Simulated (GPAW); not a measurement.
# X-ray absorption near the S K edge of TaS₂ with and without a core hole

TaS₂ in the trigonal space group R3̄m, with a = 3.320 Å and c = 18.290 Å. The nearest neighbours of the S atom in question are three Ta at 2.45 Å. GPAW gave the spectrum, with LDA and dipole transitions into the empty bands. Each line is drawn as a Gaussian of 0.9 eV full width that widens to 3.5 eV at 25 eV.

Both curves are for the same site and scaled to the same mean over the first 20 eV, so a change of the whole doesn't show. Each counts energy from its own Fermi level.

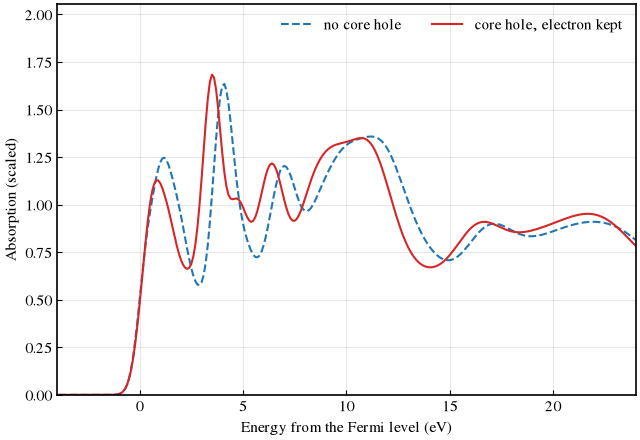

Point by point the curves differ by up to 46 % of the greatest height. With holes 6.6 Å apart the shape may not be converged with the size of the cell. TaS₂ normally takes another structure (P6₃/mmc).

Unless a measurement is named, the values are calculated.

Wall times of the underlying runs (GPAW, LDA, TaS2, cutoff 430 eV), all on 4 MPI ranks of Arm Neoverse V2, shared host:

| run | atoms | k-mesh | spectrum's k-mesh | empty bands | core hole | wall time |
| --- | --- | --- | --- | --- | --- | --- |
| SCF | 3 | 9×9×9 | – | – | – | 39 s |
| core-level spectrum | 3 | 12×12×12 | 11×11×11 | 43 | – | 7.9 min |
| core-level spectrum | 12 | 5×5×5 | 6×6×6 | 161 | XCH | 11 min |
